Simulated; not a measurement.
# Angle-resolved view of bilayer VO2F, part 3 of 5

How far below the vacuum do the levels of bilayer VO2F lie, and where along the normal do they sit?

DFT, LDA+U, plane-wave PAW, default files, scalar-relativistic (the session's first sound run).

So far, ionisation potential, upper face (eV): step 3 (relaxation) 8.87.

### Step 4. Layer-resolved bands, DOS and potential

This is the main run. States are solved along the surface zone's path and weighed by where they lie along the normal, since photoemission sees the top layers.

input.yaml reads:

```yaml
crystal:
  lattice:
    - [3.1064490635, 0.0, 0.0]
    - [0.0, 3.8601842179, 0.0]
    - [0.0, 0.0, 22.4998047541]
  atoms:
    - { symbol: F, position: [0.0, 0.1605407719, 0.6487779765] }
    - { symbol: O, position: [0.0, 0.6645433246, 0.5737655316] }
    - { symbol: V, position: [0.0, 0.0786417487, 0.5742111887], spin: 2.0 }
    - { symbol: O, position: [0.5, 0.1703092092, 0.5403013555] }
    - { symbol: F, position: [0.5, 0.6712276407, 0.458318564] }
    - { symbol: O, position: [0.5, 0.1717880203, 0.3843936023] }
    - { symbol: V, position: [0.5, 0.5860666702, 0.3839325626], spin: 2.0 }
    - { symbol: O, position: [0.0, 0.6756576433, 0.3497164989] }
magnetization:
  spin_polarized: true
kpoints:
  mp_grid: { grid: [8, 8, 1] }
scf:
  occupations: { method: fermi_dirac, width: 0.02 }
  n_extra_bands: 8
hamiltonian:
  xc: lda
  pseudopotentials: { kind: paw }
  hubbard: [{ species: V, l: d, u_eff: 3.25 }]
output:
  forces: true
  write_potential: true
  volumetric_format: []
  efg: { contact_densities: true }
  dos:
    projected: true
    de: 0.05
    e_range: [-30, 12]
    method: { smearing: { sigma: 0.12, scheme: gaussian } }
  eigenstates:
    kpoints:
      - [0.5, 0.0, 0.0]
      - [0.46428571, 0.0, 0.0]
      - [0.42857143, 0.0, 0.0]
      - [0.39285714, 0.0, 0.0]
      - [0.35714286, 0.0, 0.0]
      - [0.32142857, 0.0, 0.0]
      # [... 40 more points ...]
      - [0.5, 0.1, 0.0]
      - [0.5, 0.05, 0.0]
    e_range: [-8.0, 6.0]
    unfold:
      supercell_matrix: [[1, 0, 0], [0, 1, 0], [0, 0, 1]]
      layers:
        axis: 3
        edges: [0.171937, 0.417948, 0.567379, 0.567479, 0.826557]
efield:
  axis: 3
  dipole_correction: true
```

Run with:

```bash
dft run input.yaml --threads 4 --pin off --max-ram 8192MiB --backend cpu --events-out ev --progress --plain --runs-dir out
```

Numbers of over 12 decimals in the logs are rounded to 6 here.

The program printed:

```text
[...]
Crystal: 8 atoms, lattice volume = 269.806 Å³
Basis set: ecut = 420 eV, 5273 PW (Γ)
Bands: 40, of which v1, the nominal top of the filled ones, is band 32 counted from 1 (31 counted from 0)
Symmetry: 2 space group operations
k-points: 25 of 64 (time reversal used)
[...]
Starting moments: Σ|m| = 4 μB on 2 of 8 sites
[...]
SCF iter   1: F=—  HF=-9534.241937 eV  |F-HF|=—  |Δ(HF+E_count)|=         —  Δρ=1.02e-1 (↑1.02e-1 ↓6.13e-2)  dr2=5.33e1  dr2_m=5.37e0  M=0.000 μB ∫|m|=1.145 μB  β_m=0.30  ethr=3.10e-3  p=0.000 e·Å  D=3.09e-7 V/Å  ΔV_dip=-0.00 eV  dr2_dipole=6.58e-3  V_vac-E_F(+/−)=9.30/9.30 eV  ⟨swp⟩=7.0  Hψ=8247  notcnv=0
[...]
SCF iter   8: F=—  HF=-9525.066726 eV  |F-HF|=—  |Δ(HF+E_count)|=   3.85e-2  Δρ=6.91e-3 (↑6.64e-3 ↓6.91e-3)  dr2=7.29e-4  dr2_m=1.13e-1  M=0.000 μB ∫|m|=0.881 μB  β_m=0.51  ethr=2.11e-6  p=-0.154 e·Å  D=-1.04e-1 V/Å  ΔV_dip=2.33 eV  dr2_dipole=6.13e-6  V_vac-E_F(+/−)=8.40/6.07 eV  ⟨swp⟩=2.2  Hψ=3427  notcnv=0  defer=131
density mixer auto → msr1: gapped (density of states about μ 0.15 of a free-electron gas's, 46 screened modes)
SCF iter   9: F=—  HF=-9525.159598 eV  |F-HF|=—  |Δ(HF+E_count)|=   9.29e-2  Δρ=5.76e-3 (↑5.76e-3 ↓9.46e-4)  dr2=1.12e-1  dr2_m=1.80e-2  M=0.000 μB ∫|m|=0.379 μB  β_m=0.48  ethr=1.14e-6  p=-0.158 e·Å  D=-1.06e-1 V/Å  ΔV_dip=2.39 eV  dr2_dipole=6.39e-5  V_vac-E_F(+/−)=8.29/5.90 eV  ⟨swp⟩=3.5  Hψ=5204  notcnv=0  defer=131
[...]
SCF iter  22: F=-9525.161287 eV  HF=-9525.161287 eV  |F-HF|=3.07e-10  |Δ(HF+E_count)|=  3.47e-10  Δρ=2.44e-7 (↑1.65e-7 ↓2.44e-7)  dr2=3.60e-10  dr2_m=3.06e-11  M=0.000 μB ∫|m|=0.000 μB  ethr=4.26e-12  p=-0.157 e·Å  D=-1.05e-1 V/Å  ΔV_dip=2.37 eV  dr2_dipole=1.13e-11  V_vac-E_F(+/−)=8.28/5.91 eV  ⟨swp⟩=5.1  Hψ=9453  notcnv=0
SCF 1 converged in 22 iterations: F = -9525.161287 eV  dr2 = 3.60e-10
[...]
NSCF: frozen V_eff on 48 k-points
efield: sawtooth ramp at fractional position 0.9492 (kept from the solve that this one continues, or follows in the run), width 0.1000; the density the first Hamiltonian is built on has a dipole p = -0.157 e·Å; the dipole correction subtracts the counter field D = -1.05e-1 V/Å, which shifts the + side's vacuum level by +2.37 eV against the − side's; the planar-averaged density in the ramp window peaks in size at 1.5e-6 e/Å³
SCF converged after 22 iterations
Magnetization: 0.0000 μB (32.0000 up, 32.0000 down)
Absolute magnetization: 0.0000 μB (∫|ρ↑−ρ↓|, with the PAW one-centre terms)
[...]
Per-site moments (μB) at R_I (Å): [(-5.607275559331052e-7, 0.704247), (-2.394784287464521e-6, 0.659393), (2.8155417170537536e-6, 0.659393), (-1.1762330438222614e-6, 0.728601), (7.598622779670098e-8, 0.703581), (1.783665021565648e-6, 0.659681), (-2.019406894378612e-6, 0.659681), (7.046247950589864e-7, 0.729179)]
Free energy (F): -9525.161287 eV
[...]
Internal energy: -9525.161287 eV  (E = F + TS)
E sigma→0 (E₀):  -9525.161287 eV
Fermi energy:    -2.680179 eV
Dipole field:    D = -0.105406 V/Å  (p = -0.157164 e·Å, saw-weighted, corrected)
Work function:   Φ+ = 8.2845 eV   Φ− = 5.9129 eV
[...]
--- Forces (eV/Å), atoms counted from 1 ---
  atom   1  F      0.00000000    -0.00136355     0.02465324
  atom   2  O      0.00000000    -0.00562071     0.01748987
  atom   3  V      0.00000000     0.00833368     0.07340501
  atom   4  O      0.00000000    -0.00222602     0.01565763
  atom   5  F      0.00000000    -0.00047498    -0.00870851
  atom   6  O      0.00000000    -0.00519906    -0.02021353
  atom   7  V      0.00000000     0.00914271    -0.08088697
  atom   8  O      0.00000000    -0.00243602    -0.02271341
  max |Σ_I F_I| component: 1.32e-3 eV/Å
[...]
atom   1  F  V_zz =    +7.386554   η = 0.8550   by run symmetry: allowed
[...]
atom   2  O  V_zz =    +0.332837   η = 0.8363   by run symmetry: allowed
[...]
atom   3  V  V_zz =    +5.532782   η = 0.3641   by run symmetry: allowed
[...]
atom   4  O  V_zz =    -5.575796   η = 0.4938   by run symmetry: allowed
[...]
atom   5  F  V_zz =    +7.403981   η = 0.9398   by run symmetry: allowed
[...]
atom   6  O  V_zz =    +0.365686   η = 0.8016   by run symmetry: allowed
[...]
atom   7  V  V_zz =    +5.336891   η = 0.4060   by run symmetry: allowed
[...]
atom   8  O  V_zz =    -5.433828   η = 0.5106   by run symmetry: allowed
[...]
--- Band table (eV; the first three rows and the last of 50) ---
  k-point 0 ↑: bands = [... 28 lower, -5.3126, -4.9674, -4.6793, -4.1905, -1.8599, -1.2889, -0.7558, -0.2053, ... 4 higher]
  k-point 1 ↑: bands = [... 28 lower, -5.2713, -4.8835, -4.7151, -4.1491, -1.7233, -1.2037, -0.6200, -0.1206, ... 4 higher]
  k-point 2 ↑: bands = [... 28 lower, -5.0880, -4.8840, -4.7871, -3.9697, -1.4005, -1.0149, -0.2986, 0.0736, ... 4 higher]
  k-point 24 ↓: bands = [... 28 lower, -4.6563, -4.5336, -4.4390, -3.3467, -1.6712, -1.6188, -0.5623, -0.5423, ... 4 higher]
Occupation matrices written to <dir>
```

Elapsed: 68 s, on 4 threads of Arm Neoverse V1, shared host; peak memory 1.2 GiB; 4.4 min of CPU time.

This step gave:

```yaml
free_energy: -9525.1613 eV
fermi_energy: -2.680 eV
share_of_occupied_states_in_no_projected_shell: 0.0043 of the occupied states in the window
```

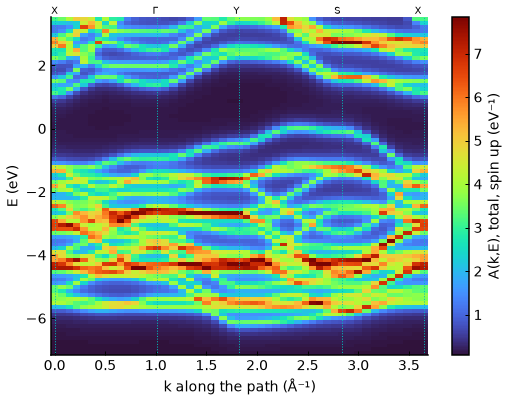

A(k,E), total, spin up over k along the path and E. Zero: valence-band maximum.

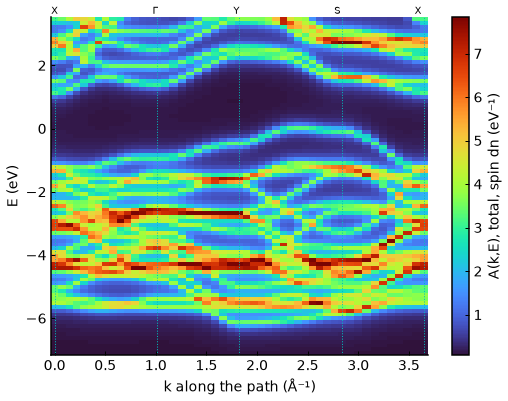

A(k,E), total, spin dn over k along the path and E. Zero: valence-band maximum.

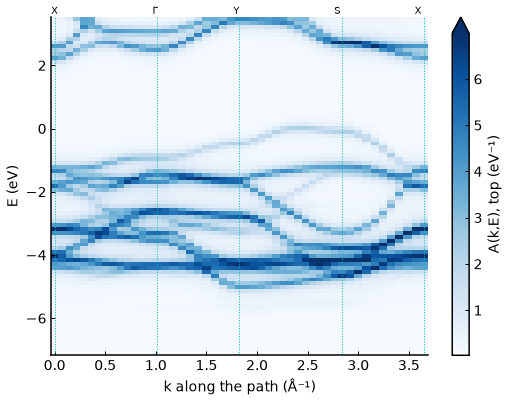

A(k,E), top over k along the path and E. Zero: valence-band maximum.

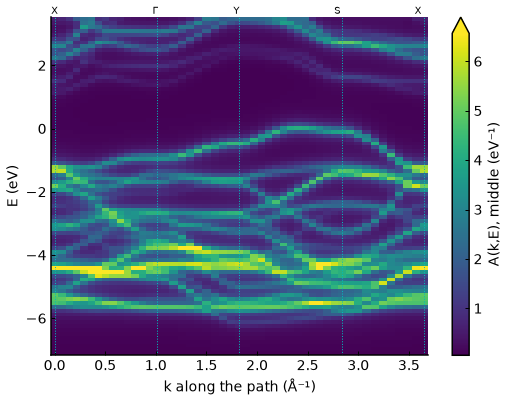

A(k,E), middle over k along the path and E. Zero: valence-band maximum.

Peaks of A(k,E) at the labelled points: for each region the eleven nearest the zero at most, each over 6 % of that point's highest, and the highest may be left out; weight and spread sum the levels within three half widths or 0.3 eV, so near peaks share levels. Peaks of the spectral function, the first 40 of 112 rows:

| point | weight on | E (eV) | A (1/eV) | weight near the peak | rms spread of levels (eV) |
| --- | --- | --- | --- | --- | --- |
| X | total | -3.11 | 13.73 | 8 | 0.124 |
| X | total | -2.99 | 13.76 | 8 | 0.124 |
| X | total | -2.41 | 13.54 | 4 | 0.018 |
| X | total | -1.83 | 11.03 | 4 | 0.053 |
| X | total | -1.29 | 12.7 | 4 | 0.024 |
| X | total | 1.17 | 7.121 | 2 | 0 |
| X | total | 1.49 | 7.225 | 2 | 0 |
| X | total | 2.25 | 7.566 | 2 | 0 |
| X | total | 2.61 | 10 | 6 | 0.102 |
| X | total | 2.77 | 12.61 | 6 | 0.102 |
| X | total | 3.43 | 7.176 | 2 | 0 |
| X | top | -4.35 | 4.681 | 2.988 | 0.133 |
| X | top | -4.07 | 7.4 | 4.061 | 0.158 |
| X | top | -3.19 | 7.602 | 2.803 | 0.053 |
| X | top | -1.79 | 5.387 | 2.016 | 0.052 |
| X | top | -1.29 | 5.221 | 1.615 | 0.02 |
| X | top | 2.25 | 4.161 | 1.202 | 0 |
| X | top | 2.59 | 4.258 | 1.236 | 0.017 |
| X | middle | -3.95 | 3.549 | 1.103 | 0.058 |
| X | middle | -3.11 | 4.079 | 1.715 | 0.096 |
| X | middle | -2.41 | 1.319 | 0.285 | 0.007 |
| X | middle | -1.85 | 5.241 | 1.94 | 0.052 |
| X | middle | -1.27 | 7.399 | 2.354 | 0.022 |
| X | middle | 1.17 | 0.601 | 0.145 | 0 |
| X | middle | 1.49 | 0.932 | 0.25 | 0 |
| X | middle | 2.25 | 2.759 | 0.78 | 0 |
| X | middle | 2.59 | 2.972 | 1.104 | 0.082 |
| X | middle | 3.43 | 0.636 | 0.131 | 0 |
| Γ | total | -3.31 | 8.864 | 4 | 0.122 |
| Γ | total | -2.87 | 9.574 | 6 | 0.121 |
| Γ | total | -2.61 | 16.11 | 8 | 0.139 |
| Γ | total | -2.05 | 7.945 | 2 | 0 |
| Γ | total | -1.69 | 8.05 | 4 | 0.144 |
| Γ | total | -1.41 | 7.749 | 4 | 0.144 |
| Γ | total | -0.93 | 6.918 | 2 | 0 |
| Γ | total | 1.41 | 6.73 | 2 | 0 |
| Γ | total | 1.99 | 6.883 | 2 | 0 |
| Γ | total | 2.51 | 6.96 | 2 | 0 |
| Γ | total | 3.07 | 6.905 | 2 | 0 |
| Γ | top | -4.35 | 6.788 | 2.231 | 0.032 |

The DOS has structure finer than the step of the table below, so its rows give means over 2 eV, whole bins alone (the curve runs from -24.4 to 3.22 eV). Peaks (eV: height): total -5.6: 11.7, -4.3: 13.8, -2.6: 10.1, 3.1: 9.23; O 2p -5.6: 3.65, -4.4: 5.17, -2.6: 6.13, -1.6: 5.49; F 2p -5.6: 4.85, -4.3: 5.85, -2.7: 2.86, -1.4: 1.55; V 3d -4.4: 3.03, 2.0: 3.59, 2.7: 3.87, 3.1: 6.32; V 4p* -4.3: 0.159, 2.0: 0.132, 2.7: 0.139, 3.1: 0.245.

* holds the states left over by the projection beside any projected weight of its own. DOS against E, zero at the valence-band maximum; means over each step; 7 of 8 lines; values in states/eV/cell:

| E (eV) | total | O 2p | F 2p | V 3d | V 4p* | O 2s | V 4s |
| --- | --- | --- | --- | --- | --- | --- | --- |
| -22 | 2.00 | 0.00345 | 0.00907 | 0.0607 | 0.0288 | 0.00148 | 0.0638 |
| -20 | 0.00102 | 0 | 0 | 3.2e-5 | 1.5e-5 | 0 | 2.5e-5 |
| -18 | 1.35 | 0.00956 | 5.8e-4 | 0.0944 | 0.0219 | 1.12 | 0.101 |
| -16 | 2.65 | 0.0156 | 0.00308 | 0.193 | 0.0530 | 2.27 | 0.103 |
| -14 | 0 | 0 | 0 | 0 | 0 | 0 | 0 |
| -12 | 0 | 0 | 0 | 0 | 0 | 0 | 0 |
| -10 | 0 | 0 | 0 | 0 | 0 | 0 | 0 |
| -8 | 0 | 0 | 0 | 0 | 0 | 0 | 0 |
| -6 | 3.18 | 1.16 | 1.15 | 0.776 | 0.0283 | 0.0115 | 0.0346 |
| -4 | 8.12 | 3.36 | 2.99 | 1.53 | 0.0977 | 0.0609 | 0.0480 |
| -2 | 5.88 | 4.01 | 1.19 | 0.544 | 0.0697 | 0.0566 | 0.0122 |
| 0 | 0.824 | 0.733 | 0.0310 | 0.0437 | 0.00650 | 0.00825 | 0.00115 |
| 2 | 3.40 | 0.640 | 0.212 | 2.40 | 0.0819 | 0.0453 | 0.00731 |

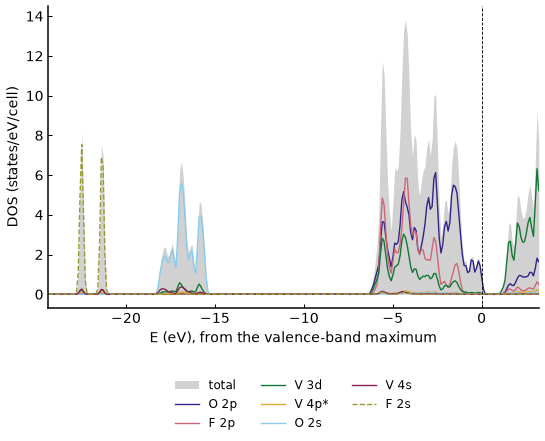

DOS, plotted against E.

Simulated valence spectra by photon energy, shown to 13 eV, since a deeper line would dwarf them at some energies; the 100 % can be that line's tail at the edge; this run's widths, added to any smearing of the DOS itself: Gaussian 0.1 eV, Lorentzian 0.05 eV plus 0.08 an eV of depth. Intensity against binding energy, zero at the valence-band maximum; values in % of the maximum within 13 eV:

| binding energy (eV) | 21.2 eV | 100 eV | 900 eV | 1486.7 eV | 5414.7 eV |
| --- | --- | --- | --- | --- | --- |
| 0 | 17.0 | 9.94 | 8.40 | 8.56 | 8.89 |
| 2 | 56.7 | 36.9 | 35.9 | 36.6 | 37.7 |
| 4 | 86.7 | 84.9 | 83.9 | 83.2 | 79.4 |
| 6 | 20.6 | 15.4 | 23.7 | 25.3 | 29.6 |
| 8 | 1.44 | 1.39 | 3.55 | 4.94 | 9.79 |
| 10 | 0.557 | 0.798 | 3.95 | 6.15 | 13.9 |
| 12 | - | 0.912 | 6.86 | 11.0 | 25.7 |

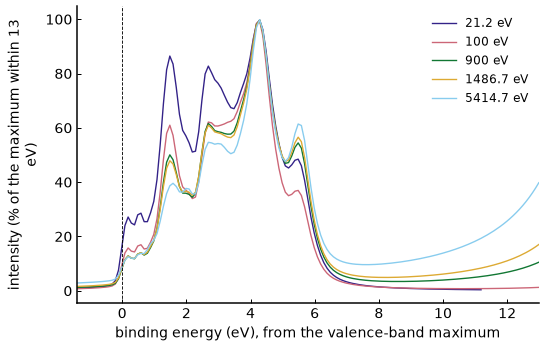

Intensity against binding energy.

Maxima picked by a test of local sharpness, so broad peaks and shoulders can be missing; peaks within 0.45 eV of a curve's cut are left out. Valence peaks, by row:

| photon energy (eV) | binding energy (eV) | height (% of the maximum within 13 eV) | main shell | its share (%) |
| --- | --- | --- | --- | --- |
| 21.2 | 5.46 | 48.69 | O 2p | 49.02 |
| 21.2 | 4.26 | 100 | O 2p | 48.05 |
| 21.2 | 2.66 | 82.92 | O 2p | 68.03 |
| 21.2 | 1.51 | 86.63 | O 2p | 79.72 |
| 21.2 | 0.5597 | 29.2 | O 2p | 91.74 |
| 21.2 | 0.1597 | 27.23 | O 2p | 93.1 |
| 100 | 21.41 | 12.03 | F 2s | 92.09 |
| 100 | 5.46 | 37.12 | F 2p | 50.82 |
| 100 | 4.26 | 100 | F 2p | 56 |
| 100 | 2.71 | 62.5 | F 2p | 49.18 |
| 100 | 1.46 | 61.21 | O 2p | 52.68 |
| 100 | 0.5597 | 17.28 | O 2p | 76.62 |
| 100 | 0.1597 | 15.79 | O 2p | 79.65 |
| 900 | 21.46 | 123.4 | F 2s | 95.08 |
| 900 | 16.71 | 147.7 | O 2s | 93.6 |
| 900 | 5.51 | 54.49 | F 2p | 39.8 |
| 900 | 4.26 | 100 | F 2p | 42.56 |
| 900 | 2.71 | 61.71 | F 2p | 38.4 |
| 900 | 1.51 | 50.12 | O 2p | 45.16 |
| 900 | 0.5597 | 14.19 | O 2p | 60.3 |
| 900 | 0.2097 | 12.86 | O 2p | 62.43 |
| 1487 | 21.51 | 202.2 | F 2s | 95.16 |
| 1487 | 16.71 | 243.3 | O 2s | 93.93 |
| 1487 | 5.51 | 56.69 | F 2p | 35.6 |
| 1487 | 4.26 | 100 | F 2p | 37.9 |
| 1487 | 2.71 | 61.04 | F 2p | 34.63 |
| 1487 | 2.01 | 36.78 | O 2p | 38 |
| 1487 | 1.51 | 48.04 | O 2p | 42.01 |
| 1487 | 0.5597 | 14.19 | O 2p | 53.17 |
| 1487 | 0.2097 | 12.86 | O 2p | 54.99 |
| 5415 | 21.51 | 482 | F 2s | 94.67 |
| 5415 | 16.76 | 582.2 | O 2s | 92.75 |
| 5415 | 5.51 | 61.91 | F 2s | 33.45 |
| 5415 | 4.26 | 100 | F 2s | 33.25 |
| 5415 | 3.01 | 54.31 | O 2s | 42.12 |
| 5415 | 2.71 | 54.88 | O 2s | 42.48 |
| 5415 | 2.01 | 37.96 | O 2s | 50.88 |
| 5415 | 1.56 | 39.61 | O 2s | 40.5 |
| 5415 | 0.2097 | 12.59 | O 2s | 46.34 |

The planar mean, electrostatic potential oscillates, so the rows of the table below give means over windows of 2 Å about each position, cut where the curve ends. Its maxima inside the range that stand out by 2 % of the span (Å: eV): 9.7: 2.97, 11.1: 6.78, 13.9: 4.07, 17.6: 8.88. Its minima: 8.4: -10.5, 10.3: 1.25, 12.7: -9.47, 14.5: 2.41.

From the valence-band maximum. Planar mean, electrostatic potential against z; means over each step:

| z (Å) | planar mean, electrostatic potential (eV) |
| --- | --- |
| 0 | 7.14 |
| 2 | 6.51 |
| 4 | 6.50 |
| 6 | 6.39 |
| 8 | -4.45 |
| 10 | 1.37 |
| 12 | -1.36 |
| 14 | 0.563 |
| 16 | 8.45 |
| 18 | 8.87 |
| 20 | 8.87 |
| 22 | 8.49 |

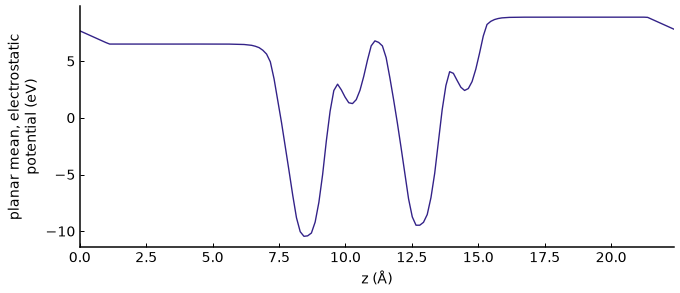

Planar mean, electrostatic potential against z.

The intensity has structure finer than the step of the table below, so its rows give means over 2 eV, whole bins alone (the curve runs from -24.4 to 1.42 eV). Peaks (eV: height): F K -4.2: 99.9; F K, E along x -3.9: 111; F K, E along y -3.7: 84.7; F K, E along z -4.3: 114; O K -2.7: 99.9.

Shapes are the site's partial DOS without matrix elements, which overweights lines from ligand s bands. Intensity against emission energy less the core level's binding energy, zero at the valence-band maximum; means over each step; 7 of 9 lines; values in % of the unpolarised maximum:

| emission energy less the core level's binding energy (eV) | F K | F K, E along x | F K, E along y | F K, E along z | O K | O K, E along x | O K, E along y |
| --- | --- | --- | --- | --- | --- | --- | --- |
| -22 | 0.225 | 0.0951 | 0.102 | 0.478 | 0.145 | 0.119 | 0.155 |
| -20 | 0.182 | 0.117 | 0.125 | 0.303 | 0.173 | 0.156 | 0.180 |
| -18 | 0.202 | 0.154 | 0.193 | 0.259 | 0.373 | 0.303 | 0.405 |
| -16 | 0.278 | 0.212 | 0.298 | 0.323 | 0.470 | 0.395 | 0.604 |
| -14 | 0.335 | 0.303 | 0.314 | 0.387 | 0.355 | 0.367 | 0.395 |
| -12 | 0.524 | 0.482 | 0.470 | 0.619 | 0.493 | 0.549 | 0.510 |
| -10 | 1.01 | 0.902 | 0.878 | 1.24 | 0.904 | 1.04 | 0.938 |
| -8 | 3.07 | 2.49 | 2.50 | 4.21 | 2.63 | 3.15 | 2.91 |
| -6 | 37.2 | 27.1 | 28.5 | 56.0 | 31.1 | 41.9 | 33.8 |
| -4 | 85.5 | 96.0 | 80.3 | 80.0 | 81.0 | 88.1 | 78.1 |
| -2 | 38.6 | 43.5 | 56.1 | 16.3 | 92.9 | 72.8 | 84.4 |
| 0 | 5.18 | 4.04 | 8.74 | 2.75 | 25.9 | 20.8 | 37.0 |

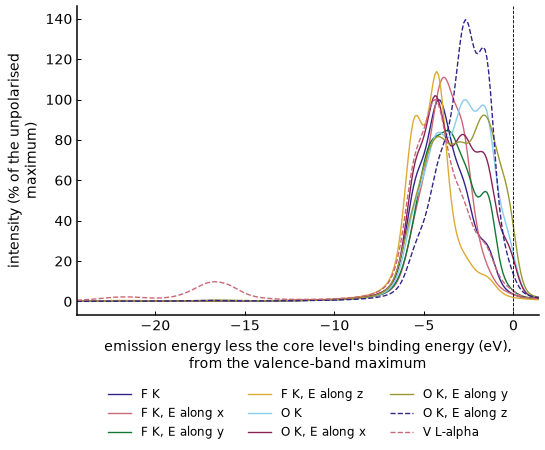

Intensity, plotted against emission energy less the core level's binding energy.

Sums over each group's atoms; left-over states aren't shared out by site. Site centres, by row:

| group | element | shell | occupied states | centre of occupied part (eV) | centre up to the window's top (eV) |
| --- | --- | --- | --- | --- | --- |
| layer 1 | F | 2s | 1.891 | -20.86 | -20.81 |
| layer 1 | F | 2p | 5.38 | -3.395 | -3.159 |
| layer 2 | O | 2s | 1.775 | -15.3 | -15.26 |
| layer 2 | O | 2p | 4.555 | -2.369 | -2.02 |
| layer 2 | V | 4s | 0.3649 | -14.12 | -13.84 |
| layer 2 | V | 3d | 3.237 | -5.005 | -1.859 |
| layer 3 | O | 2s | 1.752 | -15.99 | -15.52 |
| layer 3 | O | 2p | 4.726 | -2.758 | -2.58 |
| middle | F | 2s | 1.891 | -21.96 | -21.78 |
| middle | F | 2p | 5.372 | -4.561 | -4.146 |
| other layers | O | 2s | 3.526 | -16.74 | -16.35 |
| other layers | O | 2p | 9.294 | -3.645 | -2.94 |
| other layers | V | 4s | 0.3618 | -15.09 | -14.49 |
| other layers | V | 3d | 3.238 | -6.088 | -1.449 |

(Part 3 of 5 ends here.)

[Logs are printed without paths, hosts, clocks, repeated set-up lines and the standing remarks that a program may print on its own settings, such as how far it seeks lower states.]

[Hosts, paths, dates, database ids (printed as entryN), source tags and the programs' standing remarks are cut or masked in the printed files.]

[Maps of the electrostatic potential energy from the program leave out the sawtooth potential of an applied field or a dipole correction, so their vacuum need not be flat; work functions include it.]
